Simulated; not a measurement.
**CsPbCl3: what the settings do to the optical spectrum**

Settings are changed, step by step, from a base run on CsPbCl3.

Main program and level: unnamed code; DFT, PBEsol, plane-wave PAW, default files, scalar-relativistic, independent-particle optical response without local fields.

### 1. The structure

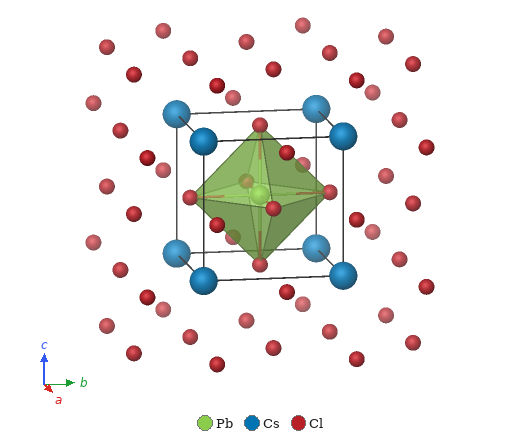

Start, viewed slightly off an axis; lead green, caesium blue, chlorine red. Some periodic images of atoms are drawn too.

Coordinates:

```cif
data_structure
_symmetry_space_group_name_H-M 'Pm-3m'
_symmetry_Int_Tables_number 221
_cell_length_a 5.6050
_cell_length_b 5.6050
_cell_length_c 5.6050
_cell_angle_alpha 90.000
_cell_angle_beta 90.000
_cell_angle_gamma 90.000
_cell_volume 176.09
loop_
_atom_site_label
_atom_site_type_symbol
_atom_site_symmetry_multiplicity
_atom_site_Wyckoff_symbol
_atom_site_fract_x
_atom_site_fract_y
_atom_site_fract_z
_atom_site_occupancy
Pb1 Pb 1 b 0.50000 0.50000 0.50000 1
Cs1 Cs 1 a 0.00000 0.00000 0.00000 1
Cl1 Cl 3 c 0.50000 0.00000 0.50000 1
```

### 2. Spectrum

With the density converged, the vertical transitions are summed over the zone.

Contents of input.yaml:

```yaml
crystal:
  lattice:
    - [5.605, 0.0, 0.0]
    - [0.0, 5.605, 0.0]
    - [0.0, 0.0, 5.605]
  atoms:
    - { symbol: Pb, position: [0.5, 0.5, 0.5] }
    - { symbol: Cs, position: [0.0, 0.0, 0.0] }
    - { symbol: Cl, position: [0.5, 0.0, 0.5] }
    - { symbol: Cl, position: [0.0, 0.5, 0.5] }
    - { symbol: Cl, position: [0.5, 0.5, 0.0] }
kpoints:
  mp_grid: { grid: [5, 5, 5] }
scf:
  occupations: { method: fixed }
hamiltonian:
  xc: pbesol
  pseudopotentials: { kind: paw }
output:
  optics:
    e_range: [0, 14]
    de: 0.05
    sigma: 0.1
    nscf_kmesh: { grid: [4, 4, 4] }
    bands: { spectra_wanted_up_to: 14 }
```

Command:

```
dft run input.yaml --threads 4 --pin off --max-ram 8192MiB --backend cpu --events-out ev --progress --plain --runs-dir out
```

Numbers of over 12 decimals in the logs are rounded to 6 here.

Log:

```text
[...]
Crystal: 5 atoms, lattice volume = 176.087 Å³
Basis set: ecut = 420 eV, 3407 PW (Γ)
Bands: 27, of which v1, the nominal top of the filled ones, is band 22 counted from 1 (21 counted from 0)
[...]
Space group: Pm-3m (ITA 221), of the structure as read, at distance tolerance 5.6e-5 Å
k-points: 10 of 125
[...]
preconditioner: auto → Resta (q_TF=auto, 2.165 Å⁻¹)  ε∞=2.9  [insulator: Δε(μ)=2.810 eV  Ē_g=13.117 eV  n_scr=26 (ndim 8)  ℏωp=18.1 eV  f_vac=0.062  ε∞_Penn≈2.9]
[...]
SCF 1 converged in 9 iterations: F = -20530.632134 eV  dr2 = 8.90e-13
[...]
SCF converged after 9 iterations
Free energy (F): -20530.632134 eV
[...]
Fermi energy:    3.395484 eV
[...]
(head of the table of spectra)
# eps_inf(xx yy zz) = 4.450451 4.450451 4.450451
# eps_inf_bands = all
# eps_inf_summed_bands(xx yy zz) = 4.393954 4.393954 4.393954
# eps_inf_completed(xx yy zz) = 4.450451 4.450451 4.450451
# k_sum = mesh_cells
# eps2_relative_error = 0.0026
# eps_inf_relative_error = 0.0044
# f_sum_n_eff(xx yy zz) = 32.716401 32.716401 32.716401 of n_electrons = 44.000000
# f_sum_n_eff_momentum_only(xx yy zz) = 35.566772 35.566772 35.566772
# n_bands = 72
# n_bands_set_by = photon_energy
# valid_up_to_ev = 19.616083
# evaluated_top_ev = 42.400000
# all_electron_strengths = true
# band_completion = completed
# lanczos_steps = 6
# wanted_up_to_ev = 14.000000
# change_inside_cells = 0.0002 (estimated)
```

The job ended after 23 s (4 threads of Intel Xeon at 2.50GHz (Skylake/Cascade Lake), shared host; peak memory 1 GiB).

Numbers from this step:

```
electronic dielectric constant ε∞, mean over x, y and z (by symmetry where fewer were run)                                                          : 4.450
absorption onset, first axis (α over 10⁴ cm⁻¹, or the direct gap if that lies higher)                                                               : 1.838 eV
main peak of Im epsilon, first axis                                                                                                                 : 7.884 eV
photocurrent from vertical transitions in a film 500 nm thick on a perfect mirror (two passes), AM1.5G, no front reflection, all carriers collected : 18.22 mA/cm²
least direct gap on the mesh                                                                                                                        : 1.802 eV
bands summed                                                                                                                                        : 72
spectra valid up to                                                                                                                                 : 19.62 eV
program's estimate of the k-sum error in Im epsilon                                                                                                 : 0.26 %
electrons in the f-sum                                                                                                                              : 32.72
```

The Im ε, any direction has structure finer than the step of the table below, so its rows give means over 0.5 eV, whole bins alone (the curve runs from 0 to 14 eV). Peaks (eV: height): 4.60: 3.85, 7.10: 2.58, 7.90: 4.17, 10.85: 3.75, 12.05: 2.46, 13.25: 3.47, 13.75: 3.53.

Table of Im ε, any direction by photon energy; means over each step:

```
photon energy (eV)  Im ε, any direction
               1.0                    0
               1.5              0.00497
               2.0                0.559
               2.5                 1.25
               3.0                 2.30
               3.5                 3.38
               4.0                 3.31
               4.5                 3.68
               5.0                 3.52
               5.5                 2.91
               6.0                 2.50
               6.5                 2.17
               7.0                 2.25
               7.5                 2.28
               8.0                 3.65
               8.5                 2.64
               9.0                 2.07
               9.5                 1.51
              10.0                 1.76
              10.5                 2.53
              11.0                 3.00
              11.5                 1.95
              12.0                 2.24
              12.5                 2.19
              13.0                 2.67
              13.5                 3.04
```

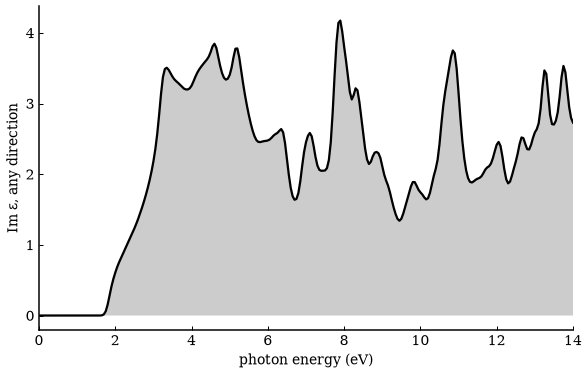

Im ε, any direction, plotted against photon energy.

### 3. Scissors of 0.4 eV

The gap is opened by hand; the transitions move up and the static response falls.

input.yaml, as its differences from that of step 2:

```diff
@@ -23,2 +23,3 @@
     sigma: 0.1
+    scissors: 0.4
     nscf_kmesh: { grid: [4, 4, 4] }
```

Log:

```text
[...]
Crystal: 5 atoms, lattice volume = 176.087 Å³
Basis set: ecut = 420 eV, 3407 PW (Γ)
Bands: 27, of which v1, the nominal top of the filled ones, is band 22 counted from 1 (21 counted from 0)
[...]
k-points: 10 of 125
[...]
SCF 1 converged in 9 iterations: F = -20530.632134 eV  dr2 = 8.90e-13
[...]
SCF converged after 9 iterations
Free energy (F): -20530.632134 eV
[...]
Fermi energy:    3.395484 eV
[...]
(head of the table of spectra)
# eps_inf(xx yy zz) = 4.213471 4.213471 4.213471
# eps_inf_bands = all
# eps_inf_summed_bands(xx yy zz) = 4.155694 4.155694 4.155694
# eps_inf_completed(xx yy zz) = 4.213471 4.213471 4.213471
# k_sum = mesh_cells
# eps2_relative_error = 0.0026
# eps_inf_relative_error = 0.0044
# f_sum_n_eff(xx yy zz) = 32.533326 32.533326 32.533326 of n_electrons = 44.000000
# f_sum_n_eff_momentum_only(xx yy zz) = 35.403619 35.403619 35.403619
# n_bands = 71
# n_bands_set_by = photon_energy
# valid_up_to_ev = 19.378642
# evaluated_top_ev = 42.750000
# all_electron_strengths = true
# band_completion = completed
# lanczos_steps = 6
# wanted_up_to_ev = 14.000000
# change_inside_cells = 0.0001 (estimated)
```

It took 27 s on 4 threads; peak memory 1 GiB.

This step gave:

```
electronic dielectric constant ε∞, mean over x, y and z (by symmetry where fewer were run)                                                          : 4.213
absorption onset, first axis (α over 10⁴ cm⁻¹, or the direct gap if that lies higher)                                                               : 2.221 eV
main peak of Im epsilon, first axis                                                                                                                 : 8.284 eV
photocurrent from vertical transitions in a film 500 nm thick on a perfect mirror (two passes), AM1.5G, no front reflection, all carriers collected : 9.965 mA/cm²
least direct gap on the mesh                                                                                                                        : 2.202 eV
bands summed                                                                                                                                        : 71
spectra valid up to                                                                                                                                 : 19.38 eV
electrons in the f-sum                                                                                                                              : 32.53
```

The Im ε has structure finer than the step of the table below, so its rows give means over 0.5 eV, whole bins alone (the curve runs from 0 to 14 eV). Peaks (eV: height): base run 4.60: 3.85, 7.10: 2.58, 7.90: 4.17, 10.85: 3.75, 12.05: 2.46, 13.25: 3.47, 13.75: 3.53; scissors of 0.4 eV 5.00: 3.85, 7.50: 2.58, 8.30: 4.17, 11.25: 3.75, 12.45: 2.46, 13.65: 3.47.

The runs together. Im ε against photon energy; means over each step:

```
photon energy (eV)  base run  scissors of 0.4 eV
               1.0         0                   0
               1.5   0.00497                   0
               2.0     0.559              0.0374
               2.5      1.25               0.724
               3.0      2.30                1.39
               3.5      3.38                2.66
               4.0      3.31                3.33
               4.5      3.68                3.37
               5.0      3.52                3.66
               5.5      2.91                3.53
               6.0      2.50                2.71
               6.5      2.17                2.53
               7.0      2.25                2.00
               7.5      2.28                2.33
               8.0      3.65                2.61
               8.5      2.64                3.52
               9.0      2.07                2.46
               9.5      1.51                1.92
              10.0      1.76                1.58
              10.5      2.53                1.76
              11.0      3.00                2.89
              11.5      1.95                2.65
              12.0      2.24                2.00
              12.5      2.19                2.20
              13.0      2.67                2.29
              13.5      3.04                2.87
```

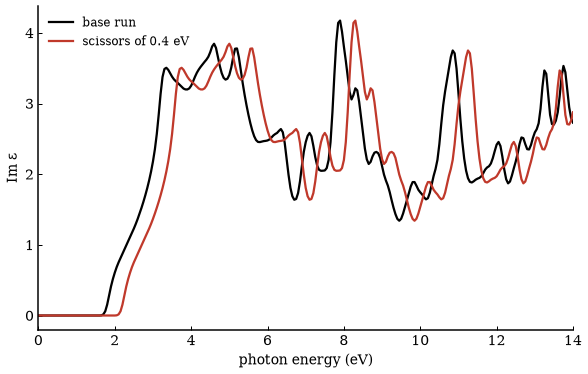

Im ε against photon energy.

ε∞ goes from 4.45 to 4.21, the least direct gap goes from 1.80 to 2.20 eV, the onset goes from 1.84 to 2.22 eV and the main peak goes from 7.88 to 8.28 eV, at about the same cost.

### 4. Scissors of 0.8 eV

input.yaml, as its differences from that of step 3:

```diff
@@ -23,3 +23,3 @@
     sigma: 0.1
-    scissors: 0.4
+    scissors: 0.8
     nscf_kmesh: { grid: [4, 4, 4] }
```

Log:

```text
[...]
Crystal: 5 atoms, lattice volume = 176.087 Å³
Basis set: ecut = 420 eV, 3407 PW (Γ)
Bands: 27, of which v1, the nominal top of the filled ones, is band 22 counted from 1 (21 counted from 0)
[...]
k-points: 10 of 125
[...]
SCF 1 converged in 9 iterations: F = -20530.632134 eV  dr2 = 8.90e-13
[...]
SCF converged after 9 iterations
Free energy (F): -20530.632134 eV
[...]
Fermi energy:    3.395484 eV
[...]
(head of the table of spectra)
# eps_inf(xx yy zz) = 4.014688 4.014688 4.014688
# eps_inf_bands = all
# eps_inf_summed_bands(xx yy zz) = 3.948095 3.948095 3.948095
# eps_inf_completed(xx yy zz) = 4.014688 4.014688 4.014688
# k_sum = mesh_cells
# eps2_relative_error = 0.0028
# eps_inf_relative_error = 0.0043
# f_sum_n_eff(xx yy zz) = 31.705043 31.705043 31.705043 of n_electrons = 44.000000
# f_sum_n_eff_momentum_only(xx yy zz) = 34.511289 34.511289 34.511289
# n_bands = 66
# n_bands_set_by = photon_energy
# valid_up_to_ev = 18.858819
# evaluated_top_ev = 41.650000
# all_electron_strengths = true
# band_completion = completed
# lanczos_steps = 7
# wanted_up_to_ev = 14.000000
# change_inside_cells = 0.0003 (estimated)
```

Elapsed: 22 s, on 4 threads; peak memory 1.1 GiB.

Read-outs, printed or worked out from the files:

| Quantity | Value |
| --- | --- |
| electronic dielectric constant ε∞, mean over x, y and z (by symmetry where fewer were run) | 4.015 |
| absorption onset, first axis (α over 10⁴ cm⁻¹, or the direct gap if that lies higher) | 2.608 eV |
| main peak of Im epsilon, first axis | 8.684 eV |
| photocurrent from vertical transitions in a film 500 nm thick on a perfect mirror (two passes), AM1.5G, no front reflection, all carriers collected | 4.741 mA/cm² |
| least direct gap on the mesh | 2.602 eV |
| bands summed | 66 |
| spectra valid up to | 18.86 eV |
| program's estimate of the k-sum error in Im epsilon | 0.28 % |
| electrons in the f-sum | 31.71 |

The Im ε has structure finer than the step of the table below, so its rows give means over 1 eV, whole bins alone (the curve runs from 0 to 14 eV). Peaks (eV: height): base run 4.6: 3.85, 7.1: 2.58, 7.9: 4.17, 10.8: 3.75, 12.1: 2.46, 13.2: 3.47, 13.8: 3.53; scissors of 0.8 eV 5.4: 3.85, 7.9: 2.58, 8.7: 4.17, 11.7: 3.75, 12.8: 2.46.

The runs together. Table of Im ε by photon energy; means over each step:

```
photon energy (eV)  base run  scissors of 0.8 eV
                 1         0                   0
                 2     0.552              5.7e-4
                 3      2.37               0.826
                 4      3.38                2.76
                 5      3.50                3.48
                 6      2.53                3.27
                 7      2.10                2.38
                 8      3.19                2.19
                 9      1.96                3.19
                10      1.79                1.81
                11      2.73                2.07
                12      2.12                2.54
                13      2.70                2.20
```

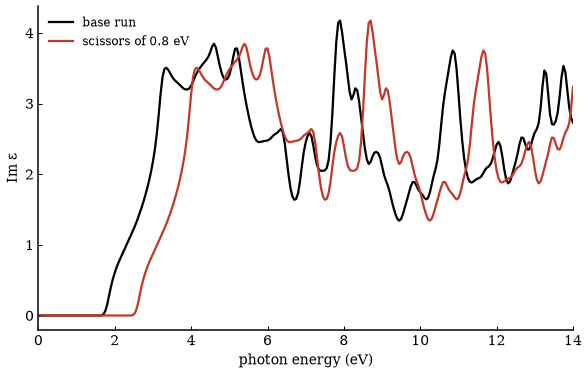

Im ε against photon energy.

ε∞ goes from 4.45 to 4.01, the least direct gap goes from 1.80 to 2.60 eV, the onset goes from 1.84 to 2.61 eV and the main peak goes from 7.88 to 8.68 eV, at about the same cost.

### 5. Scissors of 1.2 eV

input.yaml, as its differences from that of step 4:

```diff
@@ -23,3 +23,3 @@
     sigma: 0.1
-    scissors: 0.8
+    scissors: 1.2
     nscf_kmesh: { grid: [4, 4, 4] }
```

Log:

```text
[...]
Crystal: 5 atoms, lattice volume = 176.087 Å³
Basis set: ecut = 420 eV, 3407 PW (Γ)
Bands: 27, of which v1, the nominal top of the filled ones, is band 22 counted from 1 (21 counted from 0)
[...]
k-points: 10 of 125
[...]
SCF 1 converged in 9 iterations: F = -20530.632134 eV  dr2 = 8.90e-13
[...]
SCF converged after 9 iterations
Free energy (F): -20530.632134 eV
[...]
Fermi energy:    3.395484 eV
[...]
(head of the table of spectra)
# eps_inf(xx yy zz) = 3.843589 3.843589 3.843589
# eps_inf_bands = all
# eps_inf_summed_bands(xx yy zz) = 3.777691 3.777691 3.777691
# eps_inf_completed(xx yy zz) = 3.843589 3.843589 3.843589
# k_sum = mesh_cells
# eps2_relative_error = 0.0028
# eps_inf_relative_error = 0.0043
# f_sum_n_eff(xx yy zz) = 31.705043 31.705043 31.705043 of n_electrons = 44.000000
# f_sum_n_eff_momentum_only(xx yy zz) = 34.511289 34.511289 34.511289
# n_bands = 66
# n_bands_set_by = photon_energy
# valid_up_to_ev = 19.258819
# evaluated_top_ev = 42.050000
# all_electron_strengths = true
# band_completion = completed
# lanczos_steps = 7
# wanted_up_to_ev = 14.000000
# change_inside_cells = 0.0003 (estimated)
```

Elapsed: 30 s, on 4 threads; peak memory 0.99 GiB.

Numbers from this step:

- electronic dielectric constant ε∞, mean over x, y and z (by symmetry where fewer were run): 3.844
- absorption onset, first axis (α over 10⁴ cm⁻¹, or the direct gap if that lies higher): 3.002 eV
- main peak of Im epsilon, first axis: 9.084 eV
- photocurrent from vertical transitions in a film 500 nm thick on a perfect mirror (two passes), AM1.5G, no front reflection, all carriers collected: 1.749 mA/cm²
- least direct gap on the mesh: 3.002 eV
- spectra valid up to: 19.26 eV

The Im ε has structure finer than the step of the table below, so its rows give means over 1 eV, whole bins alone (the curve runs from 0 to 14 eV). Peaks (eV: height): base run 4.6: 3.85, 7.1: 2.58, 7.9: 4.17, 10.8: 3.75, 12.1: 2.46, 13.2: 3.47, 13.8: 3.53; scissors of 1.2 eV 5.8: 3.85, 8.3: 2.58, 9.1: 4.17, 12.1: 3.75, 13.2: 2.46, 13.8: 2.52.

The runs together. The Im ε by photon energy; means over each step:

```
photon energy (eV)  base run  scissors of 1.2 eV
                 1         0                   0
                 2     0.552                   0
                 3      2.37               0.330
                 4      3.38                1.90
                 5      3.50                3.35
                 6      2.53                3.60
                 7      2.10                2.66
                 8      3.19                2.19
                 9      1.96                3.01
                10      1.79                2.27
                11      2.73                1.65
                12      2.12                2.77
                13      2.70                2.10
```

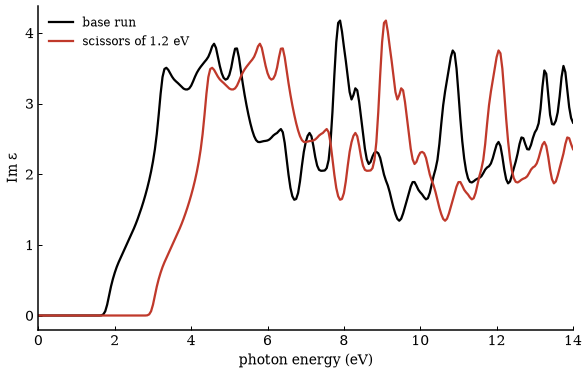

Im ε, plotted against photon energy.

ε∞ goes from 4.45 to 3.84, the least direct gap goes from 1.80 to 3.00 eV, the onset goes from 1.84 to 3.00 eV and the main peak goes from 7.88 to 9.08 eV, at 1.3 times the base run's time.

(Part 1 of 2 ends here.)

[Logs are printed without paths, hosts, clocks, repeated set-up lines and the standing remarks that a program may print on its own settings, such as how far it seeks lower states.]

[Hosts, paths, dates, database ids (printed as entryN), source tags and the programs' standing remarks are cut or masked in the printed files.]
